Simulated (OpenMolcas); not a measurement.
# Ir³⁺ among point charges: CASSCF and CASPT2 levels and susceptibility

Aim: the splitting of the states of Ir³⁺ in the field of 4 point charges, its lowest levels with spin-orbit coupling and its magnetic susceptibility.

Method: state-averaged CASSCF and CASPT2, spin-orbit coupling by RASSI with atomic mean-field integrals. Code: OpenMolcas 26.06.

### Step 1. What is computed

```
Species                           : Ir³⁺ (iridium, Z = 77, 74 electrons)
Basis                             : ANO-RCC-VDZP [7s6p4d2f], 59 functions
Scalar Hamiltonian                : DKH2, point nucleus
Inactive shells                   : 1s 2s 2p 3s 3p 3d 4s 4p 4d 4f 5s 5p
Active space                      : 6 electrons in 5 orbitals (5d)
Some configurations of this space : 5d⁶
Orbitals                          : optimised for each spin and parity, averaged over all roots
```

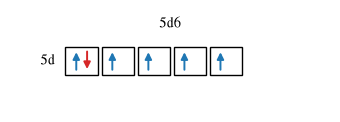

Outer shells as boxes.

The ion sits among 4 point charges of -2 e arranged as a tetrahedron (Td), 2.25 Å from the ion.

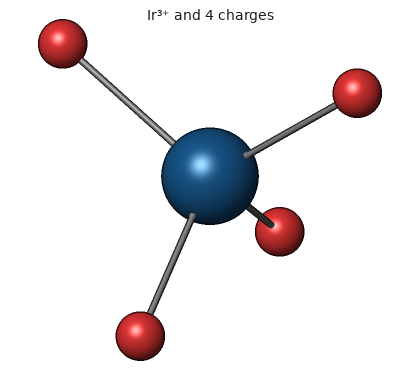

The ion and the point charges (red).

Each step is its own input file, run in one work folder so that later steps find the files of earlier ones. Labels, J, g values, rates, χT and fits are worked out afterwards by a script from the matrices that RASSI stores.

### Step 2. Basis and integrals

File a.inp:

```
&GATEWAY
Coord
1

Ir 0.0 0.0 0.0
Basis=ANO-RCC-VDZP
Group=NoSym
NoMove
AngMom=0.0 0.0 0.0
AMFI
XField
4 Angstrom 0
1.299038 1.299038 1.299038 -2.000000
1.299038 -1.299038 -1.299038 -2.000000
-1.299038 1.299038 -1.299038 -2.000000
-1.299038 -1.299038 1.299038 -2.000000
&SEWARD
```

Launch:

```sh
$ OMP_NUM_THREADS=1 MOLCAS_MEM=1689 MOLCAS_PROJECT=a pymolcas a.inp > a.log
```

Log:

```text
Basis set label: IR.ANO-RCC...7S6P4D2F.

      Electronic valence basis set:
      ------------------
      Associated Effective Charge  77.000000 au
      Associated Actual Charge     77.000000 au
      Nuclear Model: Point charge

      Shell  nPrim  nBasis  Cartesian Spherical Contaminant
         s      24       7        X
         p      21       6        X
         d      15       4                 X
         f      11       2                 X
                  Relativistic Douglas-Kroll-Hess integrals:
                    - DKH order of Hamiltonian: 2
                    - DKH order of Properties : 0
                  Atomic mean-field integrals
```

### Step 3. CASSCF: quintets, 5 roots

File a.inp:

```
&RASSCF
FileOrb=start.orb
Symmetry=1
Spin=5
nActEl=6 0 0
Inactive=34
Ras2=5
CIRoot=5 5 1
SDav=5
CIMx=300
Iter=120 100
PrWF=0.3
OrbListing=Nothing
MaxOrb=0
>>> COPY $Project.JobIph JOB001
```

start.orb holds the contracted functions of the basis, ordered by shell, or the orbitals of the step before.

Log, cut to the lines that bear on the results:

```text
[...]
      Number of active orbitals                  5
[...]
      Spin quantum number                      2.0
[...]
      Active orbitals                            5
[...]
      Number of CSFs                             5
      Number of root(s) required                 5
[...]
      Convergence after  9 iterations
[...]
      Natural orbitals and occupation numbers for root  1
      sym 1:   1.000000   1.000000   1.000000   1.000000   2.000000
      Natural orbitals and occupation numbers for root  2
      sym 1:   1.000000   1.000000   2.000000   1.000000   1.000000
      Natural orbitals and occupation numbers for root  3
      sym 1:   2.000000   1.000000   1.000000   1.000000   1.000000
::    RASSCF root number  1 Total energy: -17814.43004559
::    RASSCF root number  2 Total energy: -17814.43004559
::    RASSCF root number  3 Total energy: -17814.41816210
::    RASSCF root number  4 Total energy: -17814.41816210
::    RASSCF root number  5 Total energy: -17814.41816210
```

### Step 4. Reference wave functions, triplets, 45 roots

File a.inp:

```
&RASSCF
FileOrb=start.orb
Symmetry=1
Spin=3
nActEl=6 0 0
Inactive=34
Ras2=5
CIRoot=45 45 1
SDav=45
CIMx=300
Iter=120 100
PrWF=0.3
OrbListing=Nothing
MaxOrb=0
>>> COPY $Project.JobIph JOB002
```

Launch:

```sh
$ OMP_NUM_THREADS=1 MOLCAS_MEM=1689 MOLCAS_PROJECT=a pymolcas a.inp > a.log
```

Log, cut to the lines that bear on the results:

```text
[...]
      Number of active orbitals                  5
[...]
      Spin quantum number                      1.0
[...]
      Active orbitals                            5
[...]
      Number of CSFs                            45
      Number of root(s) required                45
[...]
      Convergence after  7 iterations
[...]
      Natural orbitals and occupation numbers for root  1
      sym 1:   1.880407   0.389986   1.003717   1.000873   1.725016
      Natural orbitals and occupation numbers for root  2
      sym 1:   1.720447   1.003002   1.883296   0.391779   1.001476
      Natural orbitals and occupation numbers for root  3
      sym 1:   1.881726   1.004075   0.390771   1.000475   1.722951
::    RASSCF root number  1 Total energy: -17814.35395828
::    RASSCF root number  2 Total energy: -17814.35395828
::    RASSCF root number  3 Total energy: -17814.35395828
[...]
::    RASSCF root number 27 Total energy: -17814.32069096
::    RASSCF root number 28 Total energy: -17814.31700379
::    RASSCF root number 29 Total energy: -17814.31700379
::    RASSCF root number 30 Total energy: -17814.31700379
```

### Step 5. CASSCF: singlets, 50 roots

File a.inp:

```
&RASSCF
FileOrb=start.orb
Symmetry=1
Spin=1
nActEl=6 0 0
Inactive=34
Ras2=5
CIRoot=50 50 1
SDav=50
CIMx=300
Iter=120 100
PrWF=0.3
OrbListing=Nothing
MaxOrb=0
>>> COPY $Project.JobIph JOB003
```

Log, cut to the lines that bear on the results:

```text
[...]
      Number of active orbitals                  5
[...]
      Spin quantum number                      0.0
[...]
      Active orbitals                            5
[...]
      Number of CSFs                            50
      Number of root(s) required                50
[...]
      Convergence after  7 iterations
[...]
      Natural orbitals and occupation numbers for root  1
      sym 1:   1.686516   0.698762   1.749980   1.155756   0.708986
      Natural orbitals and occupation numbers for root  2
      sym 1:   1.749980   1.010241   1.686516   0.553246   1.000017
      Natural orbitals and occupation numbers for root  3
      sym 1:   1.604443   0.984863   1.921104   1.024045   0.465545
::    RASSCF root number  1 Total energy: -17814.31372461
::    RASSCF root number  2 Total energy: -17814.31372461
::    RASSCF root number  3 Total energy: -17814.31318751
[...]
::    RASSCF root number 27 Total energy: -17814.26256976
::    RASSCF root number 28 Total energy: -17814.26256976
::    RASSCF root number 29 Total energy: -17814.24624405
::    RASSCF root number 30 Total energy: -17814.24624405
```

### Step 6. RASSI: spin-orbit coupling between the states

File a.inp:

```
&RASSI
NrOfJobIphs=3 5 45 50
1 2 3 4 5
1 2 3 4 5 6 7 8 9 10 11 12 13 14 15 16 17 18 19 20 21 22 23 24 25 26 27
28 29 30 31 32 33 34 35 36 37 38 39 40 41 42 43 44 45
1 2 3 4 5 6 7 8 9 10 11 12 13 14 15 16 17 18 19 20 21 22 23 24 25 26 27
28 29 30 31 32 33 34 35 36 37 38 39 40 41 42 43 44 45 46 47 48 49 50
IphNames
JOB001
JOB002
JOB003
EJob
SpinOrbit
DIPRint=1.0
SOCoupling=1000.0
Subsets=2
Property=9
'ANGMOM' 1 'ANGMOM' 2 'ANGMOM' 3 'MLTPL  1' 1 'MLTPL  1' 2 'MLTPL  1' 3
'AMFI' 1 'AMFI' 2 'AMFI' 3
SOProperty=3
'ANGMOM' 1 'ANGMOM' 2 'ANGMOM' 3
```

Log, cut to the lines that bear on the results:

```text
SPIN-FREE ENERGIES:
  (Shifted by EMIN (a.u.) =     -17814.4300455864)
 SF State       Relative EMIN(au)   Rel lowest level(eV)    D:o, cm**(-1)      L_eff
     1             0.0000000000        0.0000000000              0.0000         2.0
     2             0.0000000000        0.0000000000              0.0000         2.0
     3             0.0118834854        0.3233661118           2608.1236         2.0
     4             0.0118834854        0.3233661118           2608.1236         2.0
     5             0.0118834854        0.3233661118           2608.1236         2.0
     6             0.0760873022        2.0704409692          16699.2326         4.6
     7             0.0760873022        2.0704409692          16699.2326         4.6
     8             0.0760873022        2.0704409692          16699.2326         4.6
     9             0.0815765746        2.2198116809          17903.9886         5.0
    10             0.0815765746        2.2198116809          17903.9886         5.0
[...]
Eigenvalues of complex Hamiltonian:
   -----------------------------------
  (Shifted by EMIN (a.u.) =     -17814.4300455864)
 SO State       Relative EMIN(au)   Rel lowest level(eV)    D:o, cm**(-1)     J-value
     1            -0.0322696172        0.0000000000              0.0000         3.2
     2            -0.0315238854        0.0202923978            163.6692         3.7
     3            -0.0315238854        0.0202923978            163.6692         3.7
     4            -0.0315238854        0.0202923979            163.6692         1.6
     5            -0.0312045331        0.0289824163            233.7590         3.5
     6            -0.0312045331        0.0289824164            233.7590         2.8
     7            -0.0292934561        0.0809854692            653.1919         3.5
     8            -0.0292934561        0.0809854692            653.1919         3.0
     9            -0.0292934561        0.0809854692            653.1919         3.0
    10            -0.0080197216        0.6598732749           5322.2369         2.4
    11            -0.0047387477        0.7491531238           6042.3274         2.1
[...]
```

Time for these steps: 42 s (1 thread of Arm Neoverse N1, shared host).

Spin-free states, with their symmetry labels:

```csv
state,degeneracy,E (cm-1),free-ion L (%)
5E,2,0,D (100)
5T2,3,2608,D (100)
3T1,3,16699,H (78)
3E,2,17904,H (98)
3T2,3,19023,H (79)
3T1,3,19174,H (53)
3A2,1,20820,F (100)
3T1,3,20885,H (54)
3T2,3,21776,F (71)
3A1,1,22010,G (100)
3E,2,22976,G (95)
3T1,3,23201,G (66)
3T1,3,24001,F (38)
3T2,3,24810,G (90)
1E,2,25530,I (91)
1T2,3,25647,I (77)
1A2,1,26806,I (100)
1T2,3,27348,G (55)
1A1,1,27607,I (58)
1T1,3,27821,I (65)
3E,2,28757,D (97)
1T2,3,29070,I (77)
3T2,3,29695,D (98)
1E,2,29917,G (94)
```

With spin-orbit coupling:

```
E (cm-1)  Degeneracy  Label  2S+1
     0.0           1     A1     5
   163.7           3     T1     5
   233.8           2      E     5
   653.2           3     T2     5
    5322           1     A2     5
    6042           3     T2     5
    6619           2      E     5
    7461           3     T1     5
    7772           3     T2     5
   10242           3     T1     5
   10623           1     A1     5
   16182           3     T2     3
   17438           2      E     3
   17955           3     T1     3
   18319           1     A1     3
   20705           2      E     3
   20844           3     T2     3
   20965           3     T1     3
   21089           3     T1     3
   21126           1     A1     3
   21199           3     T2     3
   21482           2      E     3
   21645           1     A2     3
   21852           3     T2     3
```

The table of states holds 24 of 43 computed; the rest, higher up, is left out.

Powder χT (cm³ K/mol): 0.09 at 2 K, 0.23 at 5 K, 0.45 at 10 K, 0.90 at 20 K, 2.24 at 50 K, 3.76 at 100 K, 4.37 at 150 K, 4.64 at 200 K, 4.79 at 250 K, 4.88 at 300 K.

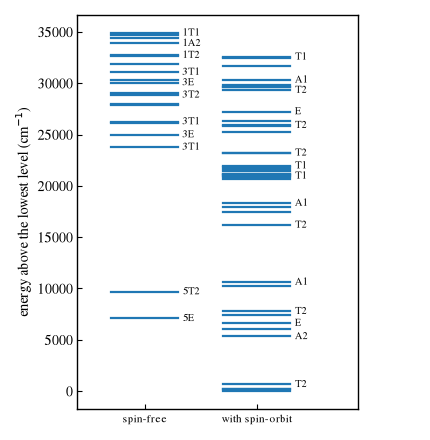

The states in the field without (left) and with (right) spin-orbit coupling.

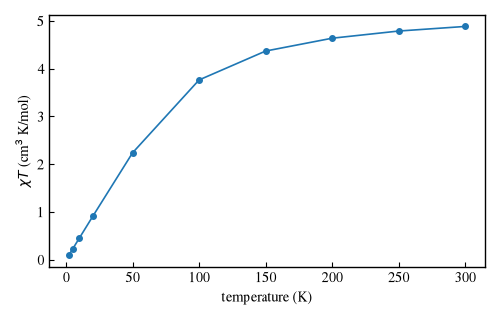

χT against temperature.

Orbitals of the lowest block (energies include the constant potential of the surroundings):

```csv
shell,space,energy (hartree),mean occupation,⟨r²⟩ (bohr²)
1s,inactive,-2805.5173,2.000,0.000388
2s,inactive,-495.9691,2.000,0.00633
2p,inactive,-432.8368,6.000,0.00529
3s,inactive,-117.8840,2.000,0.0413
3p,inactive,-98.9788,6.000,0.0421
3d,inactive,-77.1588,10.000,0.0352
4s,inactive,-25.8661,2.000,0.203
4p,inactive,-19.5204,6.000,0.229
4d,inactive,-11.3737,10.000,0.264
4f,inactive,-2.3129,14.000,0.342
5s,inactive,-3.5118,2.000,1.10
5p,inactive,-1.7468,6.000,1.45
5d,RAS2,,6.000,2.82
```

[end of part 1 of 2]
